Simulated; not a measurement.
# F_i (4-fold void) in YF3 (Pnma), charge −1, part 2 of 2

How does the lattice of YF3 (Pnma) respond to F_i (4-fold void) at charge −1, and which states lie at the filling edge? The model is a cell of 64 host atoms with 1 F put in.

Plane-wave PAW DFT, PBEsol; relaxation and single points of a defect supercell at fixed charge in a uniform background.

So far: Set-up; Geometry, PBEsol.

## Step 2: Geometry, PBEsol (continued)

Level of this step: plane-wave PAW DFT, PBEsol; relaxation of all atoms of a defect supercell at fixed charge in a uniform background.

The steps of the relaxation:

```
step  energy less that of the first step (eV)  largest force component (eV/Å)
   1                                   0.0000                          8.0406
   2                                  -4.7099                          3.0247
   3                                  -6.4840                          0.6158
   4                                  -6.8598                          0.2081
   5                                  -6.9763                          0.0782
   6                                  -6.9991                          0.0802
   7                                  -7.0116                          0.1987
   8                                  -7.0224                          0.2735
   9                                  -7.0838                          0.1733
  10                                  -7.1445                          0.1199
  11                                  -7.1809                          0.2540
  12                                  -7.2311                          0.0748
  13                                  -7.2595                          0.1515
  14                                  -7.3057                          0.1706
  15                                  -7.3398                          0.3405
  16                                  -7.3974                          0.0577
  17                                  -7.3974                          0.0578
  18                                  -7.4202                          0.0225
  19                                  -7.4203                          0.0636
  20                                  -7.4212                          0.0049
  21                                  -7.4212                          0.0049
```

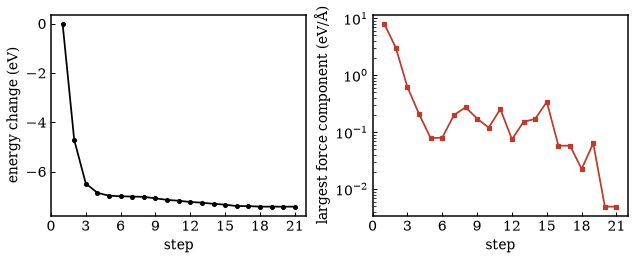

Energy and largest force along the relaxation.

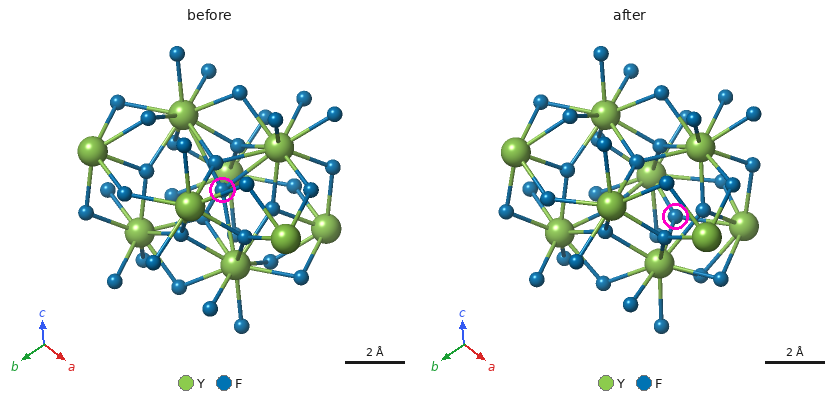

Before and after: the atoms that start within 5 Å of the centre. F65, which moves most, is ringed if it is among them.

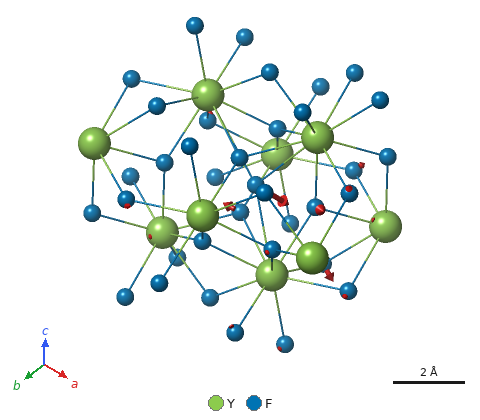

Displacements in the relaxation from the typed sites near the centre, scaled, the mean shift taken out; the longest in the cell stands for 2.02 Å.

The atoms that moved most (Å, from the sites as typed, ahead of the random displacement, the mean shift of all atoms taken out):

```
atom      dx      dy      dz  length
 F65   1.119   1.649   0.309   2.016
 F19  -0.525  -0.025   0.349   0.631
 F43   0.286  -0.342  -0.442   0.628
 F60   0.284   0.290  -0.439   0.598
 F24   0.235  -0.025   0.173   0.293
 F49   0.011  -0.270  -0.041   0.274
 F50   0.010   0.217  -0.041   0.221
 F56  -0.064  -0.024  -0.158   0.172
```

The largest force component ends at 0.0049 eV/Å, within the tolerance of 0.02 eV/Å. The energy fell by 7.42 eV, counted from the randomly displaced start.

Neighbours of F65 at the end:

```
atom  distance (Å)
  Y5         2.157
 F43         2.222
 F60         2.222
 F19         2.271
 Y37         2.342
 F24         2.359
 Y34         2.382
  F9         2.563
 F26         2.566
```

## Step 3: Levels and charges at this geometry

Defect states can disperse in a cell of this size, so the energy is taken again at a 2×2×2 shifted mesh, on the relaxed structure. This run also reports how far each state near the gap is spread.

The sampling is now a 2×2×2 shifted mesh.

Contents of qm1.point/input.yaml:

```yaml
crystal:
  checkpoint: "../qm1.relax.run"
  host: checkpoint
total_charge: -1
basis:
  ecutwfc: 420
  xc_grid: 2
hamiltonian:
  xc: pbesol
kpoints:
  mp_grid: { grid: [2, 2, 2], shift: [0.5, 0.5, 0.5] }
scf:
  occupations: { method: fermi_dirac, width: 0.01 }
  max_iter: 60
output:
  forces: true
  eigenvalues: true
  charged_corrections:
    epsilon: [2.82, 2.74, 2.68]
    static_epsilon: [10.04, 9.91, 15.72]
    defect_position: [0.287349, 0.217469, 0.00173]
  eigenstates: { localisation: true }
  populations: true
  band_densities: [{ bands: [v1, v1] }, { bands: [c1, c1] }]
  write_density: true
  write_potential: true
  volumetric_format: npy
checkpoint:
  read: "../qm1.relax.run"
  write: "../qm1.point.run"
  compress: false
  write_wavefunctions: false
  write_every: 100000
```

Launch:

```console
dft run input.yaml --threads 4 --pin off --max-ram 7536MiB --backend cpu --events-out ev --progress --plain --runs-dir out
```

Numbers of over 12 decimals in the logs are rounded to 6 here.

What it wrote:

```text
[...]
crystal.checkpoint: the structure is that of <dir>, a `relax` run, at its step 21: its result, under pbesol at a charge of -1 e; 65 atoms read, 0 with a starting moment; crystal.structure_sha256 for this input is
[...]
Crystal: 65 atoms, lattice volume = 756.720 Å³
Basis set: ecut = 420 eV, 14795 PW (Γ), exchange–correlation on 128×128×120 points (8 copies of the dense FFT grid, shifted against one another)
Bands: 325, of which v1, the nominal top of the filled ones, is band 260 counted from 1 (259 counted from 0)
Symmetry: 1 space group operations
[...]
k-points: 4 of 8 (time reversal used)
[...]
SCF iter   3: F=-100063.366535 eV  HF=-100063.366535 eV  |F-HF|=6.64e-9  |Δ(HF+E_count)|=   4.52e-7  Δρ=3.62e-6  dr2=5.27e-8  ethr=1.92e-11  ⟨swp⟩=7.8  Hψ=7164  notcnv=0
SCF 1 converged in 3 iterations: F = -100063.366535 eV  dr2 = 5.27e-8
[...]
SCF converged after 3 iterations
Free energy (F): -100063.366535 eV
[...]
Internal energy: -100063.366535 eV  (E = F + TS)
E sigma→0 (E₀):  -100063.366535 eV
Fermi energy:    9.957555 eV
[...]
--- Forces (eV/Å), atoms counted from 1 ---
  atom   1  Y     -0.00330924     0.00220261    -0.00121111
  atom   2  Y      0.00285687     0.00033077    -0.00185663
  atom   3  Y      0.00095349    -0.00017577    -0.00446287
  [... 3 atoms left out ...]
  atom   7  Y      0.00205277    -0.00167908    -0.00055936
  [... 1 atom left out ...]
  atom   9  F     -0.00094012     0.00128707    -0.00010631
  [... 9 atoms left out ...]
  atom  19  F      0.00076182    -0.00039708     0.00342625
  [... 9 atoms left out ...]
  atom  29  F      0.00027528    -0.00121287     0.00061409
  [... 7 atoms left out ...]
  atom  37  Y      0.00281906     0.00045475     0.00496819
  [... 5 atoms left out ...]
  atom  43  F     -0.00031431     0.00096544     0.00004079
  [... 9 atoms left out ...]
  atom  53  F     -0.00049572     0.00092119    -0.00088011
  [... 9 atoms left out ...]
  atom  63  F      0.00091352    -0.00104202     0.00004365
  [... 1 atom left out ...]
  atom  65  F     -0.00091501    -0.00003851     0.00052691
  max |Σ_I F_I| component: 3.12e-5 eV/Å
[...]
F Makov-Payne    = n/a  (the rows are of the electrons' constant alone; dft place-levels tells what screens the charge)
[...]
--- Band table (eV) ---
[...]
[... further k-points left out ...]
--- Löwdin populations: 65 sites ---
  site symbol       q [e]
     0      Y      9.6446
     1      Y      9.6748
     2      Y      9.6451
  [... 3 atoms left out ...]
     6      Y      9.6602
  [... 1 atom left out ...]
     8      F      7.4224
  [... 9 atoms left out ...]
    18      F      7.4130
  [... 9 atoms left out ...]
    28      F      7.4206
  [... 7 atoms left out ...]
    36      Y      9.6306
  [... 5 atoms left out ...]
    42      F      7.4237
  [... 9 atoms left out ...]
    52      F      7.4517
  [... 9 atoms left out ...]
    62      F      7.4295
  [... 1 atom left out ...]
    64      F      7.4182
  spilling = 0.002736 (of n_electrons = 520.000000)
--- Band densities, each state counted as filled ---
  window                                       electrons  max residual (eV)  cut levels
  bands: [v1, v1]                               2.000000            8.6e-10           0
  bands: [c1, c1]                               2.000000             1.3e-4           0
```

Wall time 40 s (4 threads of AMD EPYC 7R13 (Zen 3), shared host); peak memory 4.4 GiB; 2.6 min of CPU time.

The column dr2 measures how far the density is from self-consistency, as an energy; F and HF (Harris–Foulkes) agree once it is small.

Under PBEsol at a 2×2×2 shifted mesh the largest force component on this structure is 0.00 eV/Å.

From eigenstates.tsv, first k-point; energies on the run's zero. The participation number counts the atoms that a state is spread over, of 65; bands count from 0.

```
spin  band  energy (eV)  occupation  participation  largest share on  share
both   254        5.664        2.00           21.2               F11   0.10
both   255        5.686        2.00           23.0               F28   0.08
both   256        5.807        2.00            7.4               F19   0.28
both   257        5.892        2.00           10.1               F19   0.21
both   258        6.208        2.00            5.8               F19   0.27
both   259        6.435        2.00            4.1               F65   0.40
both   260       13.490        0.00            7.9               Y37   0.31
both   261       13.614        0.00           24.1                Y8   0.09
both   262       13.665        0.00           19.1                Y6   0.16
both   263       13.727        0.00           22.3               Y39   0.10
both   264       13.780        0.00           18.2                Y8   0.16
```

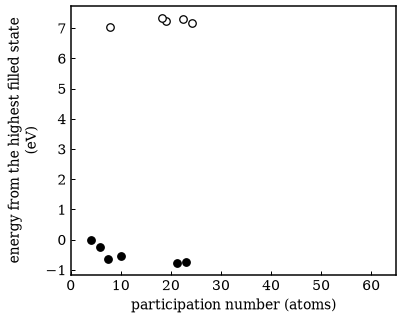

States next to the filling edge at the first k-point: energy against spread. Filled marks are occupied, open marks empty.

Under PBEsol at the first k-point of a 2×2×2 shifted mesh, the highest filled state is spread over 4 of 65 atoms, and the lowest empty one, 7.05 eV above it, is spread over 8 of 65 atoms.

Löwdin populations of the atoms near the centre, and their excess over far atoms of the same element, which can also hold differences between inequivalent host sites (the log counts sites from 0):

```
atom  distance from the centre (Å)  electrons  excess
  F9                          1.76      7.422  -0.010
 F53                          1.86      7.452   0.019
 F65                          2.01      7.418  -0.014
 F19                          2.12      7.413  -0.019
 F63                          2.17      7.430  -0.003
 F43                          2.20      7.424  -0.009
 Y37                          2.58      9.631  -0.022
  Y7                          2.61      9.660   0.008
```

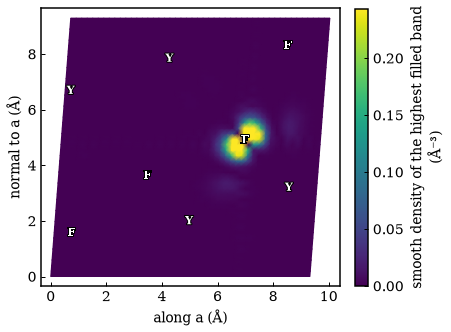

Smooth density of the highest filled band in the ab plane at fractional z = 0.002, through the centre, with atoms of Y and F within 0.45 Å of it.

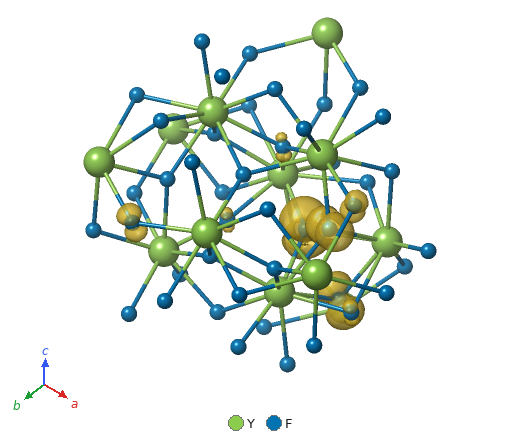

Surface of smooth density of the highest filled band = 0.063 Å⁻³, which holds about 70 % of the integral of its size. Atoms within 5.5 Å of the centre are drawn. Bonds to atoms that aren't drawn are left out.

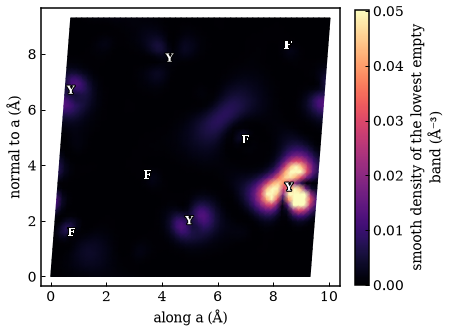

Smooth density of the lowest empty band in the ab plane at fractional z = 0.002, through the centre, with atoms of Y and F within 0.45 Å of it.

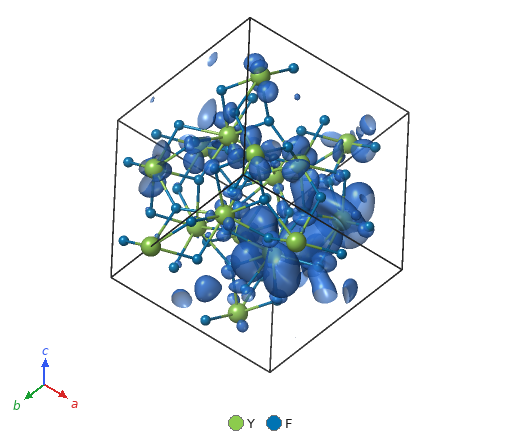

Surface of smooth density of the lowest empty band = 0.0066 Å⁻³, which holds about 70 % of the integral of its size.

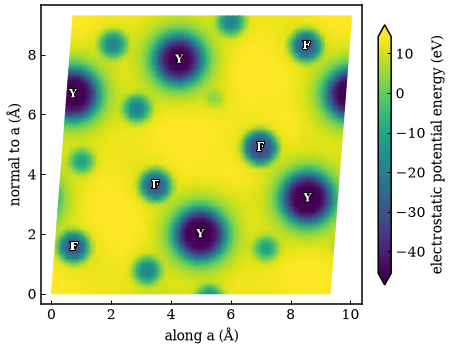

Electrostatic potential energy in the ab plane at fractional z = 0.002, through the centre, with atoms of Y and F within 0.45 Å of it. With pseudopotentials it is smooth inside the atoms' cores, unlike the true potential.

From the caveats of place-levels on the PBEsol run of this state at a 2×2×2 shifted mesh, each cut to its opening words:

- charge −1: it parts from the run at its places by a charge that spreads by about 2.3 Å along one vector (1.5 Å or more is wide), by its potential at epsilon [2.82, 2.74, [...]
- charge −1: the far atoms show a dipole or second moment of the defect's charge, for which the correction takes or leaves out 0.169 eV: further moments aren't read, and [...]

## Step 4: What came out

```yaml
charge: −1
total_moment: none, the run has no spin polarisation
energy_gained_in_the_first_finished_relaxation_of_this_state_as_set_up: 7.42 eV, from the start as set up
largest_displacement_from_the_places_given_at_the_start: 2.02 Å
neighbours_of_f65: Y 2.16, F 2.22, F 2.22, F 2.27, Y 2.34, F 2.36, Y 2.38 Å
highest_filled_state_at_the_first_k_point: spread over 4 of 65 atoms
lowest_empty_state_at_the_first_k_point: 7.05 eV above it, spread over 8 of 65 atoms
```

At charge −1 the cell relaxes by 7.42 eV from its start (a figure that depends in part on that start) in its first finished relaxation; after the last one (PBEsol) atoms stand up to 2.02 Å from the places given at the start; at the first k-point the highest filled state is spread over 4 of 65 atoms and the lowest empty one lies 7.05 eV above it. place-levels (PBEsol) holds charge −1 at 0 μB, and puts (0/−1) at 1.38 eV above the valence top, with a gap of 7.89 eV. The energy fell by 7.421 eV from the randomly displaced start; against the sites as typed, F65 ends farthest off, by 2.02 Å, once the mean shift is taken out. F65 ends 2.01 Å from where it was put, so the defect's name tells the start alone. Against a neutral run at the same places, place-levels reads the difference in charge as wide (2.31 Å where it is widest against the cell, wide from 1.51 Å); the carrier so read can be that of either run. Keep in mind: the images are only 8.7 Å apart; PBEsol makes the gap too small and tends to spread out bound carriers.

[Logs are printed without paths, hosts, clocks, repeated set-up lines and the standing remarks that a program may print on its own settings, such as how far it seeks lower states.]

[Hosts, paths, dates, database ids (printed as entryN), source tags and the programs' standing remarks are cut or masked in the printed files.]

[A defect's name tells the site on which it was built; relaxed atoms can leave that site.]

[For some hosts the program warned that the k-mesh of the response run may be too coarse for force constants and the static dielectric constant; such warnings are not shown here.]
